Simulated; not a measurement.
**Potassium, bcc: HSE06 at the PBE geometry**

Aim: see what exact exchange does to the levels, and what it costs. Spin polarisation is left out. The geometry was relaxed under PBE beforehand and is kept. Exact exchange is dear, so the k-mesh is coarse, and PBE is run on the same mesh for comparison.

Computed with the unnamed code (DFT, plane waves (420 eV) with PBE-made PAW files, scalar-relativistic; functionals as named at each step, unless a step says otherwise).

## (1) The system as given

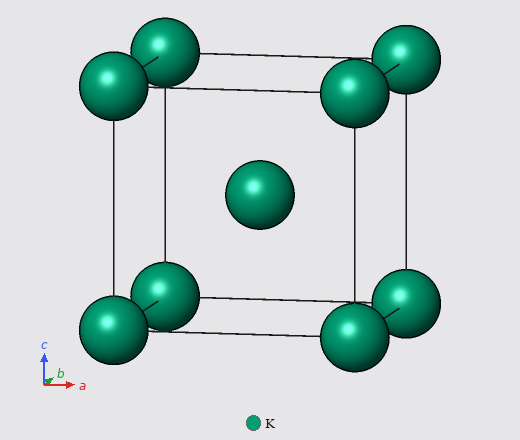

The structure, seen slightly off an axis (potassium teal). The conventional cell is drawn; the run uses a primitive one. Any atoms on the faces are drawn again on the opposite ones.

Structure file:

```
CELL_PARAMETERS angstrom
-2.64171 2.64171 2.64171
2.64171 -2.64171 2.64171
2.64171 2.64171 -2.64171
ATOMIC_POSITIONS crystal
K 0.00000 0.00000 0.00000
```

## (2) PBE on the coarse mesh

The run with PBE.

The input, input.yaml:

```yaml
crystal:
  lattice:
    - [-2.6417141747, 2.6417141747, 2.6417141747]
    - [2.6417141747, -2.6417141747, 2.6417141747]
    - [2.6417141747, 2.6417141747, -2.6417141747]
  atoms:
    - { symbol: K, position: [0.0, 0.0, 0.0] }
hamiltonian:
  xc: pbe
  pseudopotentials:
    kind: paw
    paw:
      K: "pseudopotentials/K.paw"
basis:
  ecutwfc: 420
  fft_grid_basis: typed
kpoints:
  mp_grid: { grid: [5, 5, 5], shift: [0, 0, 0] }
magnetization:
  spin_polarized: false
scf:
  occupations: { method: fermi_dirac, width: 0.1 }
```

Log:

```text
Warning: RAYON_NUM_THREADS=4 ignored (pool sized by the plan → 4); use --threads N
Engine: dft, x86_64-unknown-linux-gnu
Pseudopotentials: kind: paw
Pseudopotential: K, paw, valence charge 9, recommended cutoff 420 eV (normal), <dir>
Functional definition: PBE
  parameter kappa = 0.804
  parameter beta = 0.06672455060314922
  exchange = pbe_x(kappa = kappa, mu = beta*pi^2/3)
  correlation = pbe_c(beta = beta)
Crystal: 1 atoms, lattice volume = 73.742 Å³
Basis set: ecut = 420 eV, 1433 PW (Γ)
Bands: 9, of which v1, the nominal top of the filled ones, is band 5 counted from 1 (4 counted from 0)
Symmetry: 48 space group operations
Space group: Im-3m (ITA 229), of the structure as read, at distance tolerance 4.2e-5 Å
k-points: 10 of 125
Non-local potential: K, projectors of the file, l = 0: 3, l = 1: 2, l = 2: 2
PAW form: soft (Blöchl's): semilocal exchange-correlation on the pseudo side does not see the compensation charge
PAW one-centre angular grid: K, 110 points (default); XC on 64 Gauss nodes
Initial density: superposition of atomic densities (neutral atoms: chi_scale 0, normalization atom), corrected by the library's trained network
Initial wavefunctions: pseudopotential atomic-orbital guess
Functional: x = pbe(κ = 0.804, μ = 0.2195149727645171), c = pbe(β = 0.06672455060314922)
SCF iter   1: F=—  HF=-1537.802754 eV  |F-HF|=—  |Δ(HF+E_count)|=         —  Δρ=3.09e-4  dr2=3.42e-5  ethr=1.77e-3  ⟨swp⟩=5.1  Hψ=646  notcnv=0
preconditioner: auto → none  [insulator: Δε(μ)=0.413 eV  Ē_g=4.125 eV  σ=0.100 eV  W_gap=0.64  n_scr=12 (ndim 8)  ℏωp=4.3 eV  f_vac=0.000  D(μ)=0.92/eV (n_scr^D=0)  ε∞_Penn≈2.1]
SCF iter   2: F=—  HF=-1537.802609 eV  |F-HF|=—  |Δ(HF+E_count)|=   1.45e-4  Δρ=2.25e-4  dr2=3.53e-5  ethr=3.80e-7  ⟨swp⟩=2.2  Hψ=223  notcnv=0
SCF iter   3: F=—  HF=-1537.802667 eV  |F-HF|=—  |Δ(HF+E_count)|=   5.83e-5  Δρ=8.31e-5  dr2=3.13e-6  ethr=3.80e-7  ⟨swp⟩=2.0  Hψ=136  notcnv=0
SCF iter   4: F=—  HF=-1537.802674 eV  |F-HF|=—  |Δ(HF+E_count)|=   6.83e-6  Δρ=6.03e-5  dr2=2.45e-6  ethr=3.47e-8  ⟨swp⟩=2.0  Hψ=111  notcnv=0
iter 5 did not close the SCF: its close was put off for the readings that it lacked (scf_convergence_deferred on its scf_iter line)
SCF iter   5: F=-1537.802673 eV  HF=-1537.802673 eV  |F-HF|=1.44e-8  |Δ(HF+E_count)|=   1.19e-6  Δρ=4.80e-6  dr2=1.63e-8  ethr=2.72e-8  ⟨swp⟩=2.0  Hψ=128  notcnv=0
SCF iter   6: F=-1537.802673 eV  HF=-1537.802673 eV  |F-HF|=2.45e-10  |Δ(HF+E_count)|=   9.50e-9  Δρ=6.57e-7  dr2=2.78e-10  ethr=1.81e-10  ⟨swp⟩=1.0  Hψ=263  notcnv=0
SCF 1 converged in 6 iterations: F = -1537.802673 eV  dr2 = 2.78e-10
SCF converged after 6 iterations
Free energy (F): -1537.802673 eV
Harris-Foulkes:  -1537.802673 eV  (|F-HF|=2.45e-10)
Internal energy: -1537.774698 eV  (E = F + TS)
E sigma→0 (E₀):  -1537.788685 eV
Entropy (-TS):   -0.027975 eV (-27.975 meV/atom)
Fermi energy:    1.762285 eV
--- Per-component energies (eV) ---
  E_band       = -142.957871
  E_kinetic    = 252.216920
  E_local      = -755.060528  (includes V_loc(G=0)·N_el)
  E_nonlocal   = 12.933050
  E_hartree    = 269.450423
  E_xc         = -133.768797
  E_vxc        = -163.053842  (∫ρ·V_xc dr)
  E_paw        = -781.846609  (= ΣΔE_a)
  E_vpaw       = -28.894785  (= ΣTr[D̂ρ^β])
  E_aug_tail   = -0.000003  (compensation charges beyond the density's cutoff)
  E_ewald      = -401.699153
  E_smearing   = -0.027975  (= −TS)
  E_closure    = 0.000000  (closes the sum)
  Σ components = -1537.802673   (vs F -1537.802673, Δ=0.00e0)
```

It took 0.22 s on 4 threads of an x86-64 CPU, shared host; peak memory 0.3 GiB.

## (3) HSE06 on the coarse mesh

The run with HSE06.

Edit input.yaml of step 2 so:

```diff
@@ -8,3 +8,3 @@
 hamiltonian:
-  xc: pbe
+  xc: hse06
   pseudopotentials:
```

Log:

```text
Warning: RAYON_NUM_THREADS=4 ignored (pool sized by the plan → 4); use --threads N
Engine: dft, x86_64-unknown-linux-gnu
Pseudopotentials: kind: paw
Pseudopotential: K, paw, valence charge 9, recommended cutoff 420 eV (normal), <dir>
Functional definition: HSE06
  parameter a = 0.25
  parameter omega = 0.11/bohr
  exchange = pbe_x - a*pbe_x_sr(omega) + a*exact_x_sr(omega)
  correlation = pbe_c
Crystal: 1 atoms, lattice volume = 73.742 Å³
Basis set: ecut = 420 eV, 1433 PW (Γ)
Bands: 9, of which v1, the nominal top of the filled ones, is band 5 counted from 1 (4 counted from 0)
Symmetry: 48 space group operations
Space group: Im-3m (ITA 229), of the structure as read, at distance tolerance 4.2e-5 Å
k-points: 10 of 125
Non-local potential: K, projectors of the file, l = 0: 3, l = 1: 2, l = 2: 2
PAW form: soft (Blöchl's): semilocal exchange-correlation on the pseudo side does not see the compensation charge
PAW frozen core: K, regenerated for the run's functional, and the local potential with it (the file was generated under x = pbe(κ = 0.804, μ = 0.2195149727645171), c = pbe(β = 0.06672455060314922))
PAW one-centre angular grid: K, 110 points (default); XC on 64 Gauss nodes
Initial density: superposition of atomic densities (neutral atoms: chi_scale 0, normalization atom), corrected by the library's trained network
Initial wavefunctions: pseudopotential atomic-orbital guess
Functional: x = pbe(κ = 0.804, μ = 0.2195149727645171), c = pbe(β = 0.06672455060314922), warm-up for x = pbe(κ = 0.804, μ = 0.2195149727645171) + 0.25 (exact − pbe) at short range (hse, ω = 0.20786987370883472 Å⁻¹), c = pbe(β = 0.06672455060314922); HSE06 as pw.x's `hse` composes it (authors' and Libxc's form: `xc: wpbeh`)
SCF iter   1: F=—  HF=-1537.802192 eV  |F-HF|=—  |Δ(HF+E_count)|=         —  Δρ=3.59e-4  dr2=4.13e-5  ethr=1.77e-3  ⟨swp⟩=11.2  Hψ=575  notcnv=0
preconditioner: auto → none  [insulator: Δε(μ)=0.413 eV  Ē_g=4.133 eV  σ=0.100 eV  W_gap=0.64  n_scr=12 (ndim 8)  ℏωp=4.3 eV  f_vac=0.000  D(μ)=0.92/eV (n_scr^D=0)]
SCF iter   2: F=—  HF=-1537.802498 eV  |F-HF|=—  |Δ(HF+E_count)|=   3.07e-4  Δρ=1.76e-4  dr2=1.05e-5  ethr=4.59e-7  ⟨swp⟩=4.7  Hψ=244  notcnv=0  defer=1
iter 3 solved again at ethr=1.71e-10 eV; its pass at ethr=1.17e-7 eV (dr2=1.54e-8 eV) is discarded
SCF iter   3: F=—  HF=-1537.802577 eV  |F-HF|=—  |Δ(HF+E_count)|=   7.87e-5  Δρ=6.92e-6  dr2=1.41e-8  ethr=1.71e-10  ⟨swp⟩=4.9  Hψ=401  notcnv=0  defer=1
SCF iter   4: F=-1537.802577 eV  HF=-1537.802577 eV  |F-HF|=2.86e-9  |Δ(HF+E_count)|=   9.95e-8  Δρ=1.66e-6  dr2=6.55e-10  ethr=1.57e-10  ⟨swp⟩=3.0  Hψ=179  notcnv=0
SCF 1 converged in 4 iterations: F = -1537.802577 eV  dr2 = 6.55e-10
Initial density: handed on by an earlier stage of this run
Initial wavefunctions: those handed on with the density
Functional: x = pbe(κ = 0.804, μ = 0.2195149727645171) + 0.25 (exact − pbe) at short range (hse, ω = 0.20786987370883472 Å⁻¹), c = pbe(β = 0.06672455060314922); HSE06 as pw.x's `hse` composes it (authors' and Libxc's form: `xc: wpbeh`)
Exchange kernel: α = 0.2500, screened, ω = 0.2079 Å⁻¹, Wigner–Seitz truncation, v(0) = 1046.5038 eV·Å³, q-mesh 5×5×5, nearest image of the exchange supercell L = 22.88 Å, pair-density grid 18×18×18, without the augmentation charges, whose exchange is taken in its separable form by FFT convolution over the k-point mesh (sized by the pseudopotential files, 25×25×25 at the most), smooth part of the exact exchange by density-matrix convolution
Frozen-core exchange: fock
iter 1 solved again at ethr=3.33e-6 eV; its pass at ethr=1.00e-1 eV (dr2=3.00e-4 eV) is discarded
SCF iter   1: F=—  HF=-1538.674749 eV  |F-HF|=—  |Δ(HF+E_count)|=         —  Δρ=1.22e-3  dr2=3.43e-4  ethr=3.33e-6  ⟨swp⟩=6.8  Hψ=570  notcnv=0
preconditioner: auto → none  [insulator: Δε(μ)=0.472 eV  Ē_g=4.674 eV  σ=0.100 eV  W_gap=0.66  n_scr=12 (ndim 8)  ℏωp=4.3 eV  f_vac=0.000  D(μ)=0.88/eV (n_scr^D=0)]
SCF iter   2: F=—  HF=-1538.674693 eV  |F-HF|=—  |Δ(HF+E_count)|=   5.59e-5  Δρ=5.70e-4  dr2=1.01e-4  ethr=3.33e-6  ⟨swp⟩=2.0  Hψ=139  notcnv=0
SCF iter   3: F=—  HF=-1538.674682 eV  |F-HF|=—  |Δ(HF+E_count)|=   1.07e-5  Δρ=1.03e-5  dr2=1.98e-5  ethr=7.72e-7  ⟨swp⟩=2.1  Hψ=140  notcnv=0
SCF iter   4: F=—  HF=-1538.675002 eV  |F-HF|=—  |Δ(HF+E_count)|=   3.20e-4  Δρ=4.93e-5  dr2=1.26e-6  ethr=6.13e-10  ⟨swp⟩=6.8  Hψ=444  notcnv=0  defer=1
SCF iter   5: F=-1538.675002 eV  HF=-1538.675002 eV  |F-HF|=5.99e-8  |Δ(HF+E_count)|=   7.00e-8  Δρ=1.20e-5  dr2=1.66e-7  ethr=6.13e-10  ⟨swp⟩=4.0  Hψ=209  notcnv=0
SCF 2 stopped early in 5 iterations: F = -1538.675002 eV  dr2 = 1.66e-7
hybrid outer 1: dexx = +3.973e-4 eV, tail = 2.59e-6 eV
Exchange kernel: α = 0.2500, screened, ω = 0.2079 Å⁻¹, Wigner–Seitz truncation, v(0) = 1046.5038 eV·Å³, q-mesh 5×5×5, nearest image of the exchange supercell L = 22.88 Å, pair-density grid 18×18×18, without the augmentation charges, whose exchange is taken in its separable form by FFT convolution over the k-point mesh (sized by the pseudopotential files, 25×25×25 at the most), smooth part of the exact exchange by density-matrix convolution
Frozen-core exchange: fock
SCF iter   1: F=—  HF=-1538.675034 eV  |F-HF|=—  |Δ(HF+E_count)|=         —  Δρ=2.94e-5  dr2=1.47e-7  ethr=1.44e-7  ⟨swp⟩=5.7  Hψ=319  notcnv=0
preconditioner: auto → none  [insulator: Δε(μ)=0.472 eV  Ē_g=4.677 eV  σ=0.100 eV  W_gap=0.66  n_scr=12 (ndim 8)  ℏωp=4.3 eV  f_vac=0.000  D(μ)=0.88/eV (n_scr^D=0)]
iter 2 solved again at ethr=2.49e-11 eV; its pass at ethr=1.53e-9 eV (dr2=2.24e-9 eV) is discarded
SCF iter   2: F=-1538.675034 eV  HF=-1538.675034 eV  |F-HF|=4.17e-9  |Δ(HF+E_count)|=   4.72e-8  Δρ=3.43e-6  dr2=5.50e-9  ethr=2.49e-11  ⟨swp⟩=3.4  Hψ=318  notcnv=0  defer=1
SCF 3 converged in 2 iterations: F = -1538.675034 eV  dr2 = 5.50e-9
hybrid outer 2: dexx = +6.794e-8 eV, tail = 1.42e-8 eV, Δε = 1.11e-3 eV (about 8.36e-5 eV left of the loop's levels)
hybrid SCF converged: 2 outer / 7 inner (+4 warm-up), last move |dexx| = 6.79e-8 eV, tail = 1.42e-8 eV
Stability not checked: this state was not tested for a lower state beside it, because the functional holds exact exchange (a hybrid, or Hartree-Fock), whose exchange loop this test does not read (fock_operator; see scf.lower_state_search)
Free energy (F): -1538.675034 eV
Frozen-core exchange: fock
Harris-Foulkes:  -1538.675034 eV  (|F-HF|=4.17e-9)
Internal energy: -1538.648642 eV  (E = F + TS)
E sigma→0 (E₀):  -1538.661838 eV
Entropy (-TS):   -0.026393 eV (-26.393 meV/atom)
Fermi energy:    1.808100 eV
--- Per-component energies (eV) ---
  E_band       = -158.730454
  E_kinetic    = 252.333179
  E_local      = -755.069925  (includes V_loc(G=0)·N_el)
  E_nonlocal   = 12.945869
  E_hartree    = 269.442615
  E_xc         = -106.897376
  E_vxc        = -129.286615  (∫ρ·V_xc dr)
  E_exx        = -23.454140  (= α·E_x^exact, valence–valence)
  E_paw        = -786.108579  (= ΣΔE_a)
  E_vpaw       = -31.630996  (= ΣTr[D̂ρ^β])
  E_aug_tail   = -0.000003  (compensation charges beyond the density's cutoff)
  E_ewald      = -401.699153
  E_core_change = -0.141127  (= ΣΔE_core)
  E_smearing   = -0.026393  (= −TS)
  E_closure    = 0.000000  (closes the sum)
  Σ components = -1538.675034   (vs F -1538.675034, Δ=0.00e0)
--- Band table (eV; the first three rows and the last of 10) ---
  k-point 0: bands = ["-33.3617", "-15.4484", "-15.4484", "-15.4484", "-0.7430", "6.7020", "6.7020"]
  k-point 1: bands = ["-33.3603", "-15.4726", "-15.4562", "-15.4483", "-0.1605", "5.6033", "6.1234"]
  k-point 2: bands = ["-33.3580", "-15.5104", "-15.4688", "-15.4481", "1.4119", "3.5052", "5.5125"]
  k-point 9: bands = ["-33.3551", "-15.4961", "-15.4919", "-15.4919", "3.0359", "3.9627", "5.5189"]
  guard bands above this table: 2 of the run's 9 bands. The solve was not asked for them (output.publish_guard_bands: true or output.eigenvalues: true publishes all)
```

Run time: 2.8 s. Hardware: 4 threads of an x86-64 CPU, shared host; peak memory 0.92 GiB.

## (4) Side by side

| functional | gap on the mesh | Fermi energy (eV) | SCF cycles | exchange loops | CPU time |
| --- | --- | --- | --- | --- | --- |
| PBE | none (levels filled in part) | 1.762 | 6 | - | 0.42 s |
| HSE06 | none (levels filled in part) | 1.808 | 11 | 2 | 8.7 s |

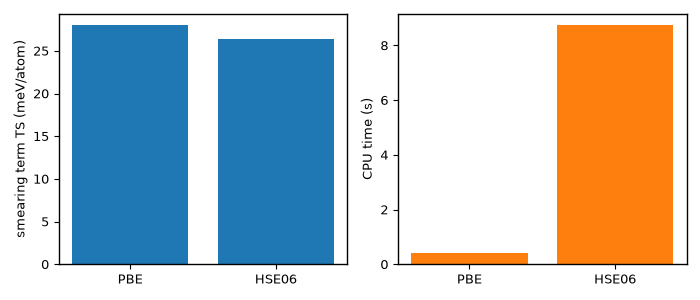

Smearing term and CPU time by functional.

## (5) Results

```
                         quantity                         value
                         PBE: gap  none (levels filled in part)
                       HSE06: gap  none (levels filled in part)
HSE06: SCF cycles, exchange loops                         11, 2
 HSE06: CPU time over that of PBE                            21
```

What this shows: Neither PBE nor HSE06 shows a clean gap on this mesh. The hybrid took 21 times as much CPU time as PBE on the same settings. HSE06 needed 2 outer loops of the exchange operator. The cell taken over is 3 % larger than the measured one (71.32 Å³/atom, COD). The total energies in the logs cannot be compared from one functional to another.
